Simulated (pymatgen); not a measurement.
# EuMg₂Sb₂: X-ray powder diffraction

EuMg₂Sb₂ in the trigonal space group P3̄m1, a = 4.695 Å and c = 7.724 Å. This is a computed pattern, not a measured one: kinematic X-ray intensities for Fe Kα radiation (1.9373 Å) from 5° to 90°, with the atoms at rest and neutral spherical atoms. Lines under 1 % of the strongest are left out.

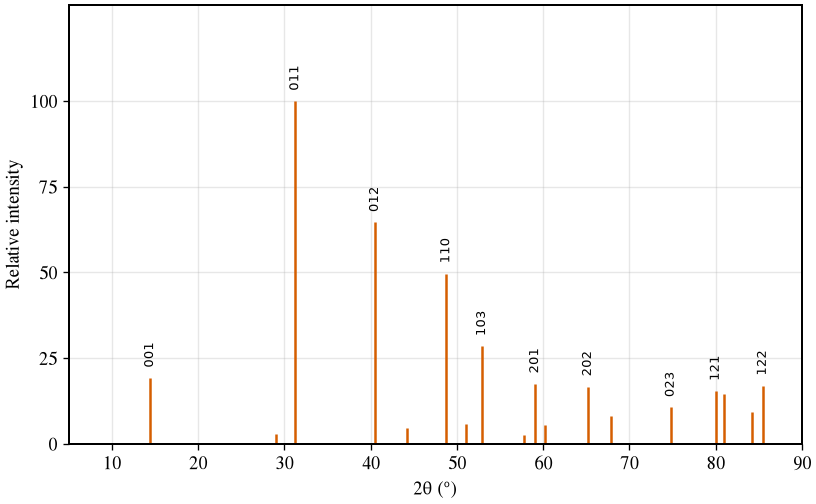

The highest line, (011), stands at 2θ = 31.24° (d = 3.598 Å). The next strongest, (012) at 40.48°, reaches 65 % of it. Towards low angles the pattern ends with (001) at 14.41°, from planes 7.724 Å apart. The lines (001), (003) and (004) are orders of reflection by the same planes, stacked along the long c axis.

The nine strongest lines:

| 2θ (°) | d (Å) | hkl | planes | relative intensity |
| --- | --- | --- | --- | --- |
| 14.41 | 7.724 | 001 | 2 | 19 |
| 31.24 | 3.598 | 011 | 12 | 100 |
| 40.48 | 2.800 | 012 | 12 | 65 |
| 48.74 | 2.348 | 110 | 6 | 50 |
| 52.89 | 2.175 | 103 | 12 | 28 |
| 59.04 | 1.966 | 201 | 12 | 18 |
| 65.16 | 1.799 | 202 | 12 | 17 |
| 79.98 | 1.507 | 121 | 24 | 15 |
| 85.44 | 1.428 | 122 | 24 | 17 |

The run (pymatgen, X-ray powder pattern, EuMg2Sb2) took 1.5 s on 1 thread of Arm Neoverse V1, shared host.
